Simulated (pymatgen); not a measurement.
# X-ray and neutron powder patterns of MgMn₂O₄

MgMn₂O₄ (space group Pmm2, No. 25); a = 3.007 Å, b = 4.084 Å and c = 6.342 Å (computed by DFT). The two patterns below are simulations from the same structure, for Mo Kα₁ radiation (0.7093 Å) and neutrons of 1 Å (without magnetic scattering). The axis d doesn’t depend on the wavelength, so lines of the same planes stand at the same place.

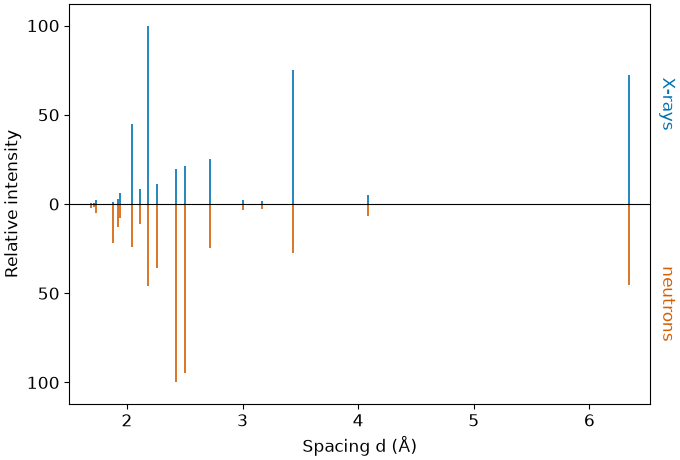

In the range that both cover, (102) (d = 2.182 Å) is the strongest line with X-rays and (110) (d = 2.421 Å) with neutrons. (110) goes from 20 % with X-rays to 100 % with neutrons. (102) goes from 100 % with X-rays to 46 % with neutrons. X-rays scatter from electrons, so Mn with 25 of them outweighs O with 8, and the atoms' scattering falls off towards small d. Neutrons scatter from nuclei, without such a fall-off, and with scattering lengths that have nothing to do with the number of electrons: −3.7 fm for Mn, 5.4 fm for Mg and 5.8 fm for O. The negative sign of Mn means a phase opposite to that of the other nuclei. The X-ray pattern was computed with B factors of 0.7 to 0.8 Å², the neutron pattern with B factors of 0.8 to 1.0 Å². Both patterns are scaled to their strongest line in the range shown; lines under about 1 % are missing. Whether MgMn₂O₄ takes this structure at room conditions isn't tested here.

What the underlying runs cost (pymatgen, MgMn2O4), all on 1 thread of Arm Neoverse V1, shared host:

| run | wall time |
| --- | --- |
| X-ray powder pattern | 1.4 s |
| neutron powder pattern | 1.4 s |
